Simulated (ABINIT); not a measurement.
## ZrH2: elastic calculation (part 1 of 3)

The run: elastic calculation of ZrH2 (Fm-3m, 3 atoms in the cell). Method and program: Kohn-Sham DFT of a periodic cell, LDA, PseudoDojo NC SR LDA v0.4.1 standard, no spin polarisation (ABINIT 10.8.3).

The structure derives from a Materials Project entry.

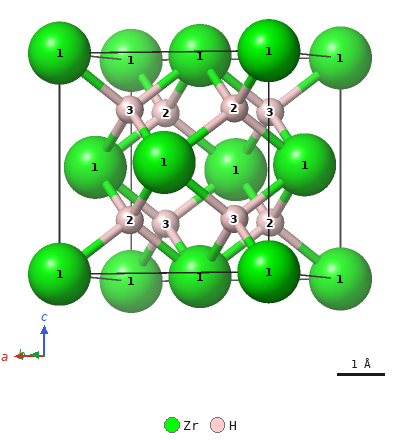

The structure as given in the input (ball-and-stick view of the cell 4 times as large as that of the calculation, set on its symmetry axes, seen at an oblique angle; atoms are numbered from 1 in the order of the input). An atom can appear more than once, as a periodic image. Near neighbours in the periodic cell (some may lie outside the picture): Zr has 8 H at 2.05 Å; H has 4 Zr at 2.05 Å.

Input file
```
# Datasets
ndtset 2

# Pseudopotentials
pp_dirpath "./"
pseudos "Zr.upf, H.upf"

# Structure
acell 3*1.0
rprim
     0.0000000000     4.4754896303     4.4754896303
     4.4754896303     0.0000000000     4.4754896303
     4.4754896303     4.4754896303     0.0000000000
ntypat 2
znucl 40 1
natom 3
typat 1 2 2
chkprim 0
chksymtnons 0
tolsym 1.0e-6
xred
            0.0            0.0            0.0
            1/4            1/4            1/4
            3/4            3/4            3/4

# Plane-wave basis
ecut 1006.821291 eV
ecutsm 0.5

# k points
ngkpt 6 6 6
nshiftk 4
shiftk
     0.5000000000     0.5000000000     0.5000000000
     0.5000000000     0.0000000000     0.0000000000
     0.0000000000     0.5000000000     0.0000000000
     0.0000000000     0.0000000000     0.5000000000

# Exchange and correlation
ixc 7

# Bands and occupations
nband 15
occopt 3
tsmear 0.05 eV

# SCF cycle
nstep 80

# Output
prteig 0
prtebands 0
prtwf 0
prtden 0
prtpot 0

# Dataset 1: ground state
kptopt1 1
tolvrs1 1.0e-15
prtwf1 1
tolwfr1 1.0e-14
nbdbuf1 4
nline1 6

# Dataset 2: response at q = 0 to atomic displacements, strain
rfphon2 1
rfstrs2 3
rfatpol2 1 3
rfdir2 1 1 1
getwfk2 1
kptopt2 2
nqpt2 1
qpt2 0.0 0.0 0.0
tolvrs2 1.0e-8
```

File mrgddb.in
```
merged_DDB
ZrH2
2
runo_DS1_DDB
runo_DS2_DDB
```

File anaddb.abi
```
ddb_filepath "merged_DDB"
output_file "anaddb.abo"
outdata_prefix "ana"
asr 1
chneut 0
dipdip 0
dieflag 0
enunit 0
elaflag 5
instrflag 1
eivec 1
nph1l 1
qph1l 0.0 0.0 0.0 1.0
```

Hardware: 4 threads of Intel Xeon (Granite Rapids), 32 GiB of memory available, shared host.

Launched with:
```bash
mpirun --bind-to none -np 4 abinit run.abi > log 2>&1
mrgddb < mrgddb.in > mrgddb.log 2>&1
anaddb anaddb.abi > anaddb.log 2>&1
```

Output
```
.Version 10.8.3 of ABINIT
 DATASET    1 : space group Fm -3 m (#225); Bravais cF (face-center cubic)
================================================================================
 Values of the parameters that define the memory need for DATASET  1.
     intxc =       0    ionmov =       0      iscf =       7    lmnmax =       6
     lnmax =       6     mgfft =      36  mpssoang =       3    mqgrid =    3001
     natom =       3  nloc_mem =       1    nspden =       1   nspinor =       1
    nsppol =       1      nsym =      48    n1xccc =    2501    ntypat =       2
    occopt =       3   xclevel =       1
       mpw =        1945          nfft =       46656          nkpt =          28
================================================================================
================================================================================

 DATASET    2 : space group Fm -3 m (#225); Bravais cF (face-center cubic)
================================================================================
 Values of the parameters that define the memory need for DATASET  2 (RF).
     intxc =       0      iscf =       7    lmnmax =       6     lnmax =       6
     mgfft =      36  mpssoang =       3    mqgrid =    3001     natom =       3
  nloc_mem =       1    nspden =       1   nspinor =       1    nsppol =       1
      nsym =      48    n1xccc =    2501    ntypat =       2    occopt =       3
   xclevel =       1
      nfft =       46656          nkpt =         432
================================================================================
================================================================================

--------------------------------------------------------------------------------
------------- Echo of variables that govern the present computation ------------
--------------------------------------------------------------------------------
 -outvars: echo values of preprocessed input variables --------
            acell      1.0000000000E+00  1.0000000000E+00  1.0000000000E+00 Bohr
              amu      9.12240000E+01  1.00794000E+00
          chkprim           0
      chksymtnons           0
             ecut      3.70000000E+01 Hartree
           ecutsm      5.00000000E-01 Hartree
           getwfk1          0
           getwfk2          1
              ixc           7
           jdtset        1    2
                       outvar_i_n : Printing only first  50 k-points.
           kptopt1          1
           kptopt2          2
         kptrlatt        6   -6    6     -6    6    6     -6   -6    6
          kptrlen      5.37058756E+01
            natom           3
            nband1         15
            nband2         15
           nbdbuf1          4
           nbdbuf2          2
           ndtset           2
            ngfft          36      36      36
             nkpt1         28
             nkpt2        432
            nline1          6
            nline2          4
             nqpt1          0
             nqpt2          1
            nstep          80
             nsym          48
           ntypat           2
                       prtocc : prtvol=0, do not print more k-points.
           occopt           3
        optdriver1          0
        optdriver2          1
           prtden           0
        prtebands           0
           prteig           0
            prtwf1          1
            prtwf2          0
           rfphon1          0
           rfphon2          1
           rfstrs1          0
           rfstrs2          3
            rprim      0.0000000000E+00  4.4754896303E+00  4.4754896303E+00
                       4.4754896303E+00  0.0000000000E+00  4.4754896303E+00
                       4.4754896303E+00  4.4754896303E+00  0.0000000000E+00
           shiftk      5.00000000E-01  5.00000000E-01  5.00000000E-01
          spgroup         225
           tolsym      1.00000000E-06
           tolvrs1     1.00000000E-15
           tolvrs2     1.00000000E-08
           tolwfr1     1.00000000E-14
           tolwfr2     0.00000000E+00
           tsmear      1.83746611E-03 Hartree
            typat      1  2  2
                       outvars : Printing only first  50 k-points.
           xangst      0.0000000000E+00  0.0000000000E+00  0.0000000000E+00
                       1.1841635592E+00  1.1841635592E+00  1.1841635592E+00
                       3.5524906776E+00  3.5524906776E+00  3.5524906776E+00
            xcart      0.0000000000E+00  0.0000000000E+00  0.0000000000E+00
                       2.2377448152E+00  2.2377448152E+00  2.2377448152E+00
                       6.7132344455E+00  6.7132344455E+00  6.7132344455E+00
             xred      0.0000000000E+00  0.0000000000E+00  0.0000000000E+00
                       2.5000000000E-01  2.5000000000E-01  2.5000000000E-01
                       7.5000000000E-01  7.5000000000E-01  7.5000000000E-01
            znucl       40.00000    1.00000

================================================================================

 chkinp: Checking input parameters for consistency, jdtset=   1.

 chkinp: Checking input parameters for consistency, jdtset=   2.

================================================================================
== DATASET  1 ==================================================================

--- !DatasetInfo
iteration_state: {dtset: 1, }
dimensions: {natom: 3, nkpt: 28, mband: 15, nsppol: 1, nspinor: 1, nspden: 1, mpw: 1945, }
cutoff_energies: {ecut:  37.0, pawecutdg:  -1.0, }
electrons: {nelect:   1.40000000E+01, charge:   0.00000000E+00, occopt:   3.00000000E+00, tsmear:   1.83746611E-03, }
meta: {optdriver: 0, ionmov: 0, optcell: 0, iscf: 7, paral_kgb: 0, }
...

 Exchange-correlation functional for the present dataset will be:
  LDA: Perdew-Wang 92 LSD fit to Ceperley-Alder data - ixc=7
  J.P.Perdew and Y.Wang, PRB 45, 13244 (1992)

 Real(R)+Recip(G) space primitive vectors, cartesian coordinates (Bohr,Bohr^-1):
 R(1)=  0.0000000  4.4754896  4.4754896  G(1)= -0.1117196  0.1117196  0.1117196
 R(2)=  4.4754896  0.0000000  4.4754896  G(2)=  0.1117196 -0.1117196  0.1117196
 R(3)=  4.4754896  4.4754896  0.0000000  G(3)=  0.1117196  0.1117196 -0.1117196
 Unit cell volume ucvol=  1.7928818E+02 bohr^3
 Angles (23,13,12)=  6.00000000E+01  6.00000000E+01  6.00000000E+01 degrees

 getcut: wavevector=  0.0000  0.0000  0.0000  ngfft=  36  36  36
         ecut(hartree)=     37.000   => boxcut(ratio)=   2.07721

--- Pseudopotential description ------------------------------------------------
- pspini: atom type   1  psp file is ./Zr.upf
  40.00000  12.00000  180309                  znucl, zion, pspdat
12 -1012 2 -1 1584                            pspcod,pspxc,lmax,lloc,mmax
     nproj     2     2     2

- pspini: atom type   2  psp file is ./H.upf
   1.00000   1.00000  180309                  znucl, zion, pspdat
12 -1012 1 -1 1180                            pspcod,pspxc,lmax,lloc,mmax
     nproj     2     1     0

   2.74175321E+02                                ecore*ucvol(ha*bohr**3)
--------------------------------------------------------------------------------

================================================================================

--- !BeginCycle
iteration_state: {dtset: 1, }
solver: {iscf: 7, nstep: 80, nline: 6, wfoptalg: 0, }
tolerances: {tolwfr: 1.00E-14, tolvrs: 1.00E-15, }
...

     iter   Etot(hartree)      deltaE(h)  residm     vres2
 ETOT  1  -51.869100569302    -5.187E+01 3.790E-02 1.100E+02
 ETOT  2  -51.903988735743    -3.489E-02 3.760E-06 1.188E+01
 ETOT  3  -51.905897486688    -1.909E-03 8.000E-05 1.902E-02
 ETOT  4  -51.905899497539    -2.011E-06 9.145E-08 7.396E-04
 ETOT  5  -51.905899557029    -5.949E-08 7.370E-09 2.263E-06
 ETOT  6  -51.905899557254    -2.251E-10 1.923E-11 9.001E-09
 ETOT  7  -51.905899557253     7.461E-13 4.078E-14 3.671E-11
 ETOT  8  -51.905899557254    -9.948E-13 6.835E-15 6.819E-13
 ETOT  9  -51.905899557252     2.110E-12 6.623E-15 2.168E-14
 ETOT 10  -51.905899557253    -1.272E-12 6.592E-15 3.295E-16

 At SCF step   10  max residual=  6.59E-15 < tolwfr=  1.00E-14 AND vres2   =  3.29E-16 < tolvrs=  1.00E-15 =>converged.

 Cartesian components of stress tensor (hartree/bohr^3)
  sigma(1 1)= -9.68106526E-07  sigma(3 2)=  0.00000000E+00
  sigma(2 2)= -9.68106526E-07  sigma(3 1)=  0.00000000E+00
  sigma(3 3)= -9.68106526E-07  sigma(2 1)=  0.00000000E+00

--- !ResultsGS
iteration_state: {dtset: 1, }
comment   : Summary of ground state results
lattice_vectors:
- [  0.0000000,   4.4754896,   4.4754896, ]
- [  4.4754896,   0.0000000,   4.4754896, ]
- [  4.4754896,   4.4754896,   0.0000000, ]
lattice_lengths: [   6.32930,    6.32930,    6.32930, ]
lattice_angles: [ 60.000,  60.000,  60.000, ] # degrees, (23, 13, 12)
lattice_volume:   1.7928818E+02
convergence: {deltae: -1.272E-12, res2:  3.295E-16, residm:  6.592E-15, diffor: null, }
etotal    :  -5.19058996E+01
entropy   :   0.00000000E+00
fermie    :   3.79137748E-01
cartesian_stress_tensor: # hartree/bohr^3
- [ -9.68106526E-07,   0.00000000E+00,   0.00000000E+00, ]
- [  0.00000000E+00,  -9.68106526E-07,   0.00000000E+00, ]
- [  0.00000000E+00,   0.00000000E+00,  -9.68106526E-07, ]
pressure_GPa:   2.8483E-02
xred      :
- [  0.0000E+00,   0.0000E+00,   0.0000E+00, Zr]
- [  2.5000E-01,   2.5000E-01,   2.5000E-01,  H]
- [  7.5000E-01,   7.5000E-01,   7.5000E-01,  H]
cartesian_forces: # hartree/bohr
- [ -0.00000000E+00,  -0.00000000E+00,  -0.00000000E+00, ]
- [ -0.00000000E+00,  -0.00000000E+00,  -0.00000000E+00, ]
- [ -0.00000000E+00,  -0.00000000E+00,  -0.00000000E+00, ]
force_length_stats: {min:   0.00000000E+00, max:   0.00000000E+00, mean:   0.00000000E+00, }
...

 Integrated electronic density in atomic spheres:
 ------------------------------------------------
 Atom  Sphere_radius  Integrated_density
    1        2.00000          8.41257273
    2        2.00000          1.69952660
    3        2.00000          1.69952660
================================================================================

 ----iterations are completed or convergence reached----

 Mean square residual over all n,k,spin=   72.767E-17; max=  65.915E-16
 reduced coordinates (array xred) for    3 atoms
       0.000000000000      0.000000000000      0.000000000000
       0.250000000000      0.250000000000      0.250000000000
       0.750000000000      0.750000000000      0.750000000000
 rms dE/dt=  0.0000E+00; max dE/dt=  0.0000E+00; dE/dt below (all hartree)
    1       0.000000000000      0.000000000000      0.000000000000
    2       0.000000000000      0.000000000000      0.000000000000
    3       0.000000000000      0.000000000000      0.000000000000

 cartesian coordinates (angstrom) at end:
    1      0.00000000000000     0.00000000000000     0.00000000000000
    2      1.18416355919038     1.18416355919038     1.18416355919038
    3      3.55249067757113     3.55249067757113     3.55249067757113

 cartesian forces (hartree/bohr) at end:
    1     -0.00000000000000    -0.00000000000000    -0.00000000000000
    2     -0.00000000000000    -0.00000000000000    -0.00000000000000
    3     -0.00000000000000    -0.00000000000000    -0.00000000000000
 frms,max,avg= 0.0000000E+00 0.0000000E+00   0.000E+00  0.000E+00  0.000E+00 h/b

 cartesian forces (eV/Angstrom) at end:
    1     -0.00000000000000    -0.00000000000000    -0.00000000000000
    2     -0.00000000000000    -0.00000000000000    -0.00000000000000
    3     -0.00000000000000    -0.00000000000000    -0.00000000000000
 frms,max,avg= 0.0000000E+00 0.0000000E+00   0.000E+00  0.000E+00  0.000E+00 e/A
 length scales=  1.000000000000  1.000000000000  1.000000000000 bohr
              =  0.529177210544  0.529177210544  0.529177210544 angstroms
 Fermi (or HOMO) energy (hartree) =   0.37914   Average Vxc (hartree)=  -0.43450
 Eigenvalues (hartree) for nkpt=  28  k points:
 kpt#   1, nband= 15, wtk=  0.02778, kpt= -0.0833 -0.1667  0.0000 (reduced coord)
  -1.42095   -0.61090   -0.60612   -0.60581    0.04447    0.24931    0.37883    0.37949
   0.43965    0.47178    0.47989    0.71778    0.86868    0.87179    0.95104
      occupation numbers for kpt#   1
   2.00000    2.00000    2.00000    2.00000    2.00000    2.00000    1.08314    0.90426
   0.00000    0.00000    0.00000    0.00000    0.00000    0.00000    0.00000
 prteigrs : prtvol=0 or 1, do not print more k-points.

--- !EnergyTerms
iteration_state     : {dtset: 1, }
comment             : Components of total free energy in Hartree
kinetic             :  1.56407973968678E+01
hartree             :  7.07673426478494E+00
xc                  : -1.07492956097694E+01
Ewald energy        : -3.96639425966037E+01
psp_core            :  1.52924369857389E+00
local_psp           : -3.07913121134904E+01
non_local_psp       :  5.05234129390476E+00
internal            : -5.19054336657320E+01
'-kT*entropy'       : -4.65891521469698E-04
total_energy        : -5.19058995572534E+01
total_energy_eV     : -1.41243148129752E+03
band_energy         : -5.24747335718302E+00
...

 Cartesian components of stress tensor (hartree/bohr^3)
  sigma(1 1)= -9.68106526E-07  sigma(3 2)=  0.00000000E+00
  sigma(2 2)= -9.68106526E-07  sigma(3 1)=  0.00000000E+00
  sigma(3 3)= -9.68106526E-07  sigma(2 1)=  0.00000000E+00

-Cartesian components of stress tensor (GPa)         [Pressure=  2.8483E-02 GPa]
- sigma(1 1)= -2.84826773E-02  sigma(3 2)=  0.00000000E+00
- sigma(2 2)= -2.84826773E-02  sigma(3 1)=  0.00000000E+00
- sigma(3 3)= -2.84826773E-02  sigma(2 1)=  0.00000000E+00

================================================================================
== DATASET  2 ==================================================================

--- !DatasetInfo
iteration_state: {dtset: 2, }
dimensions: {natom: 3, nkpt: 432, mband: 15, nsppol: 1, nspinor: 1, nspden: 1, mpw: 1945, }
cutoff_energies: {ecut:  37.0, pawecutdg:  -1.0, }
electrons: {nelect:   1.40000000E+01, charge:   0.00000000E+00, occopt:   3.00000000E+00, tsmear:   1.83746611E-03, }
meta: {optdriver: 1, rfphon: 1, rfstrs: 3, }
...

 mkfilename : getwfk/=0, take file _WFK from output of DATASET   1.

 Exchange-correlation functional for the present dataset will be:
  LDA: Perdew-Wang 92 LSD fit to Ceperley-Alder data - ixc=7
  J.P.Perdew and Y.Wang, PRB 45, 13244 (1992)

 Real(R)+Recip(G) space primitive vectors, cartesian coordinates (Bohr,Bohr^-1):
 R(1)=  0.0000000  4.4754896  4.4754896  G(1)= -0.1117196  0.1117196  0.1117196
 R(2)=  4.4754896  0.0000000  4.4754896  G(2)=  0.1117196 -0.1117196  0.1117196
 R(3)=  4.4754896  4.4754896  0.0000000  G(3)=  0.1117196  0.1117196 -0.1117196
 Unit cell volume ucvol=  1.7928818E+02 bohr^3
 Angles (23,13,12)=  6.00000000E+01  6.00000000E+01  6.00000000E+01 degrees
 setup1 : take into account q-point for computing boxcut.

 getcut: wavevector=  0.0000  0.0000  0.0000  ngfft=  36  36  36
         ecut(hartree)=     37.000   => boxcut(ratio)=   2.07721
--------------------------------------------------------------------------------

 symkchk : k-point set has full space-group symmetry.

 ==>  initialize data related to q vector <==

 The list of irreducible perturbations for this q vector is:
    1)    idir= 1    ipert=   1
    2)    idir= 1    ipert=   2
    3)    idir= 1    ipert=   6
    4)    idir= 2    ipert=   6
    5)    idir= 3    ipert=   6
    6)    idir= 1    ipert=   7
    7)    idir= 2    ipert=   7
    8)    idir= 3    ipert=   7

================================================================================

 The perturbation idir=   2  ipert=   1 is
 symmetric of a previously calculated perturbation.
 So, its SCF calculation is not needed.

 The perturbation idir=   3  ipert=   1 is
 symmetric of a previously calculated perturbation.
 So, its SCF calculation is not needed.

 The perturbation idir=   2  ipert=   2 is
 symmetric of a previously calculated perturbation.
 So, its SCF calculation is not needed.
```

Time and hardware: the LDA elastic-constant run behind this (3 atoms in its input) took 3 min on 4 MPI ranks of Intel Xeon 6975P-C (Granite Rapids). The machine was shared, so the time is rough.
